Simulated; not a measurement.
# NiBi: 7 runs along one coordinate

System: NiBi (P6₃/mmc, 4 atoms in the cell).
Method: Kohn-Sham DFT of a periodic cell, PBEsol, all-electron LAPW, scalar-relativistic, spin-polarised.

The 7 runs differ only in the geometry, by an even scaling of the cell at fixed fractional positions. The structure derives from a Materials Project entry.

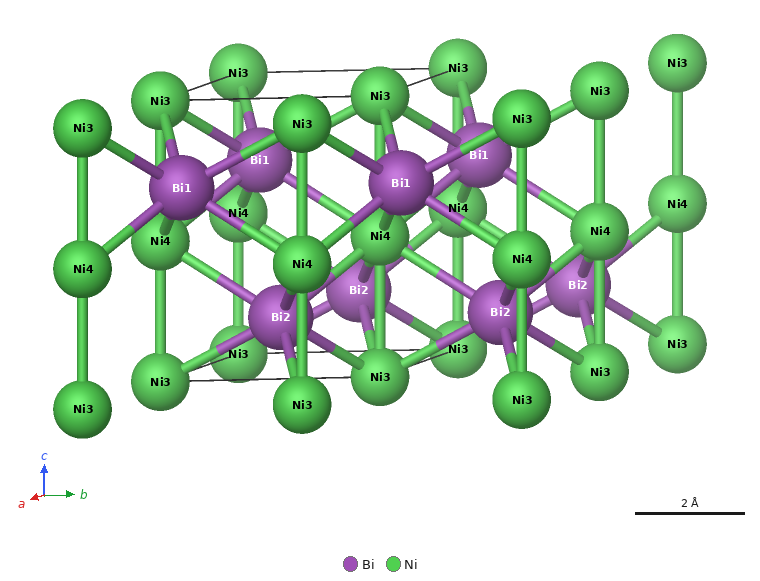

Figure 1. The structure of run 4 (ball-and-stick view of the cell of the calculation, repeated 2 × 2 × 1, seen slightly off an axis; atoms are numbered from 1 in the order of the input). An atom can appear more than once, as a periodic image.

## Input of run 4
```yaml
crystal:
  lattice:
    - [4.1179380196, 0.0, 0.0]
    - [-2.0589690098, 3.5662389362, 0.0]
    - [0.0, 0.0, 5.24380966]
  atoms:
    - { symbol: Bi, position: [0.6666666667, 0.3333333333, 0.75] }
    - { symbol: Bi, position: [0.3333333333, 0.6666666667, 0.25] }
    - { symbol: Ni, position: [0.0, 0.0, 0.0], spin: 1.0 }
    - { symbol: Ni, position: [0.0, 0.0, 0.5], spin: 1.0 }
kpoints:
  mp_grid: { grid: [8, 8, 5] }
scf:
  occupations: { method: fermi_dirac, width: 0.05 }
hamiltonian:
  xc: pbesol
  pseudopotentials: { kind: all_electron, lapw: { basis_error: 0.001 } }
magnetization:
  spin_polarized: true
output:
  forces: true
  stress: true
  eigenvalues: true
```

Command:
```bash
dft run input.yaml --threads 4 --pin off --max-ram 12288MiB --backend cpu --events-out ev --progress --plain --runs-dir out
```

Lattice vectors (Å) and fractional positions of run 4:
```
   4.117938    0.000000    0.000000
  -2.058969    3.566239    0.000000
   0.000000    0.000000    5.243810
Bi  0.666667  0.333333  0.750000
Bi  0.333333  0.666667  0.250000
Ni  0.000000  0.000000  0.000000
Ni  0.000000  0.000000  0.500000
```

Run 3 differs from it as follows:
```diff
-    - [4.1179380196, 0.0, 0.0]
-    - [-2.0589690098, 3.5662389362, 0.0]
-    - [0.0, 0.0, 5.24380966]
+    - [4.0903000189, 0.0, 0.0]
+    - [-2.0451500095, 3.5423037255, 0.0]
+    - [0.0, 0.0, 5.2086152461]
```

## Results, with one run withheld

```tsv
run	volume per atom (Å³)	free energy per atom, from the lowest run given (meV)	pressure (GPa)
1	18.097	8.31	4.79
2	18.482	0.00	2.18
3	18.867	?	?
4	19.252	0.33	−2.13
5	19.637	7.63	−3.91
6	20.022	18.95	−5.48
7	20.407	33.85	−6.89
```

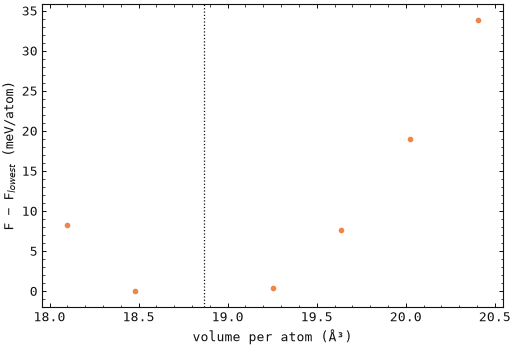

Figure 2. Free energy per atom of the runs given; the dotted line marks run 3.

Estimate the energy of run 3 from the others.

A cubic polynomial in V^(−2/3) (the Birch–Murnaghan form), fitted to the 6 runs given, misses them by at most 0.01 meV per atom. With x = V^(−2/3) − 0.13904 Å⁻², it reads F = 0.82075 − 2997.8 x + 6.8507e+05 x² + 2.8231e+06 x³ (meV per atom). At run 3 it gives −2.42 meV per atom, and the run itself gives −2.42. The slope of the fit gives a pressure −dF/dV of −0.11 GPa there, and the run prints −0.11 GPa. The fit has its minimum at 18.847 Å³ per atom, where V d²F/dV² gives 106 GPa. Cell shape and fractional positions are held, so this is the stiffness under even scaling; the relaxed bulk modulus wasn't computed.

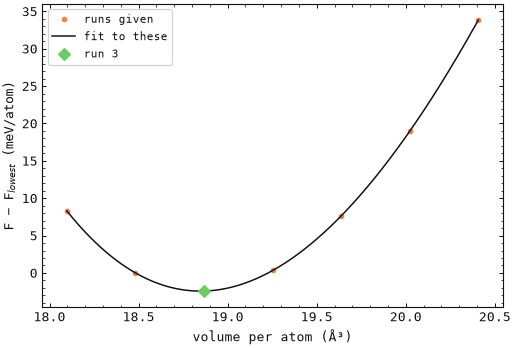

Figure 3. The fit and the withheld run.

## Output, shortened to warnings, some set-up lines, iterations and results (run 3)
```
WARN: the starting moments were not kept: the SCF closed with an absolute magnetisation of 6.9e-7 μB, where they sum to 2 μB in size (2 sites). That is at most 0.1 of that sum. Measured as dr2_m measures the in/out step, that magnetisation stands 4.1e-15 eV from none, at or under the dr2_threshold of 1.0e-7 eV: it is no larger than a step whose dr2_m would equal this threshold. The system may …
Basis set: ecut = 278.7299514466479 eV, 795 PW (Γ), exchange–correlation at level 2
Symmetry: 24 space group operations
k-points: 30 of 320
Initial density: superposition of atomic densities (chi_scale 0.1, normalization cell)
[...]
SCF iter   1: F=—  HF=-1253799.516305 eV  |F-HF|=—  |Δ(HF+E_count)|=         —  Δρ=4.13e-2 (↑1.44e-2 ↓4.13e-2)  dr2=3.44e0  dr2_m=3.44e-1  M=0.221 μB ∫|m|=0.285 μB  β_m=0.30  …
SCF iter   2: F=—  HF=-1253799.936756 eV  |F-HF|=—  |Δ(HF+E_count)|=   4.20e-1  Δρ=2.52e-2 (↑1.16e-2 ↓2.52e-2)  dr2=1.12e0  dr2_m=1.67e-1  M=0.234 μB ∫|m|=0.287 μB  β_m=0.42  …
SCF iter   3: F=—  HF=-1253799.806585 eV  |F-HF|=—  |Δ(HF+E_count)|=   1.30e-1  Δρ=2.16e-2 (↑8.44e-3 ↓2.16e-2)  dr2=1.49e0  dr2_m=5.39e-2  M=0.092 μB ∫|m|=0.141 μB  β_m=0.41  …
SCF iter   4: F=—  HF=-1253799.382141 eV  |F-HF|=—  |Δ(HF+E_count)|=   4.24e-1  Δρ=3.85e-3 (↑3.66e-3 ↓3.85e-3)  dr2=1.03e-1  dr2_m=6.97e-5  M=0.029 μB ∫|m|=0.055 μB  β_m=0.70 …
SCF iter   5: F=—  HF=-1253799.396603 eV  |F-HF|=—  |Δ(HF+E_count)|=         —  Δρ=2.39e-3 (↑2.39e-3 ↓1.69e-3)  dr2=3.24e-2  dr2_m=1.95e-4  M=-0.004 μB ∫|m|=0.004 μB  …
[... 5 lines ...]
SCF iter  11: F=—  HF=-1253799.382648 eV  |F-HF|=—  |Δ(HF+E_count)|=   5.40e-7  Δρ=7.55e-6 (↑7.55e-6 ↓5.61e-6)  dr2=2.03e-7  dr2_m=2.48e-9  M=0.000 μB ∫|m|=0.000 μB  β_m=0.97 …
SCF iter  12: F=—  HF=-1253799.382648 eV  |F-HF|=—  |Δ(HF+E_count)|=   5.19e-8  Δρ=2.74e-6 (↑2.48e-6 ↓2.74e-6)  dr2=4.24e-8  dr2_m=3.98e-11  M=0.000 μB ∫|m|=0.000 μB  …
SCF iter  13: F=—  HF=-1253799.382648 eV  |F-HF|=—  |Δ(HF+E_count)|=   7.47e-8  Δρ=6.41e-7 (↑6.41e-7 ↓6.39e-7)  dr2=2.24e-9  dr2_m=7.96e-13  M=0.000 μB ∫|m|=0.000 μB  …
SCF iter  14: F=-1253799.382648 eV  HF=-1253799.382648 eV  |F-HF|=6.98e-10  |Δ(HF+E_count)|=   5.59e-9  Δρ=2.08e-7 (↑2.08e-7 ↓2.02e-7)  dr2=2.00e-10  dr2_m=6.89e-14  M=-0.000 …
SCF 1 converged in 14 iterations: F = -1253799.382648 eV  dr2 = 2.00e-10
WARN: the starting moments were not kept: the SCF closed with an absolute magnetisation of 6.9e-7 μB, where they sum to 2 μB in size (2 sites). That is at most 0.1 of that sum. Measured as dr2_m measures the in/out step, that magnetisation stands 4.1e-15 eV from none, at or under the dr2_threshold …
SCF converged after 14 iterations
Magnetization: -0.0000 μB (55.0000 up, 55.0000 down)
Absolute magnetization: 0.0000 μB (∫|ρ↑−ρ↓|)
Spin contamination: 0.0000 ħ² per cell (⟨S²⟩ above its minimum at these occupations)
Per-site moments (μB) at R_I (Å): [(2.792680930951974e-8, 1.3767365643713407), (2.792680930951974e-8, 1.3767365643713407), (-7.295952109132031e-8, 1.3021537921213961), (-7.295952109132031e-8, 1.3021537921213961)]
Free energy (F): -1253799.382648 eV
Harris-Foulkes:  -1253799.382648 eV  (|F-HF|=6.98e-10)
Internal energy: -1253799.360256 eV  (E = F + TS)
E sigma→0 (E₀):  -1253799.371452 eV
Entropy (-TS):   -0.022392 eV (-5.598 meV/atom)
Fermi energy:    18.475071 eV
--- Per-component energies (eV) ---
  E_band       = -5555.421416
  E_kinetic    = 1439584.902233
  E_xc         = -24694.742746
  E_electrostatic = -2668689.519743  (all electrons and nuclei)
  E_smearing   = -0.022392  (= −TS)
  E_closure    = 0.000000  (closes the sum)
[...]
```

Warnings of the run: some starting moments were not kept. Spin–orbit coupling is left out, which matters for Bi.

Cost: 7 timed runs behind this (PBEsol single point; inputs of 4 atoms) needed 27 to 28 s of wall time each (median 27 s), on 4 threads of Arm Neoverse V2. The hosts were shared, and the program was a development build.
